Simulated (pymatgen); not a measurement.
# Replacing Ni by Mg in CaNi₅: what the powder lines tell

CaNi₅, hexagonal, space group P6/mmm (No. 191); a = 4.875 Å and c = 3.895 Å (computed by DFT). Kinematic patterns for Mo Kα₁ radiation (0.7093 Å), with 20 %, 30 % and 50 % of the Ni atoms replaced at random by Mg. Each pattern is scaled to its strongest line.

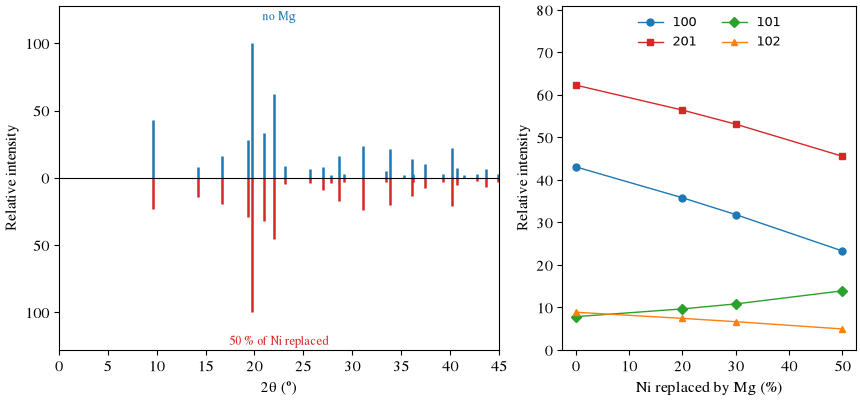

(100) at 9.64° changes most, from 43 % of the strongest line to 23 %. Mg has 12 electrons, Ni 28, so the site scatters X-rays less strongly, and lines in which it adds to or cancels the other atoms grow or fade. The cell was kept fixed, so the lines stay where they are; in a real solid solution the lattice constants would change too and shift them. The run says nothing on whether this crystal structure is the stable one.

Measured cost of the runs behind these results (pymatgen, X-ray powder pattern, CaNi5): 4 runs, 1.5 s each, on 1 thread of Arm Neoverse V1, shared host.
